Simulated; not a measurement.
# Energy along a hop: V_K in K₂TiF₆

A K vacancy in K₂TiF₆ (P3̄m1), in a supercell of 54 atoms with charge −1. A path for a K atom between two relaxed sites was found by the nudged elastic band method with three images, the highest of which climbs to the saddle (HSE06). Points are images; the line only guides the eye.

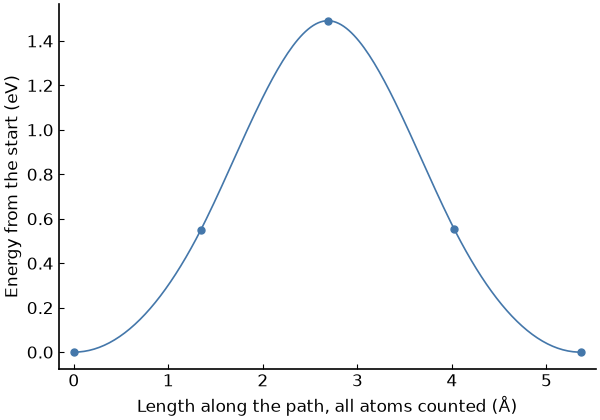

The barrier is 1.49 eV, the same both ways to within 0.01 eV. At the highest image the moving K atom is 2.39 Å from its nearest neighbour, an F atom, against 2.81 Å at the start. With an assumed attempt frequency of 10¹³ per second, that means about 4100 hops per second at 800 K. Charged cells stand in a uniform background.

Values given without a source come from calculations.

The run (nudged elastic band, HSE06, K11Ti6F36, 53 atoms, charge -1, k-mesh 1×1×1, cutoff 420 eV) took 51 s on 1 × NVIDIA GB200 (shared by up to 2 runs) with 32 threads of Arm Neoverse V2, shared host.
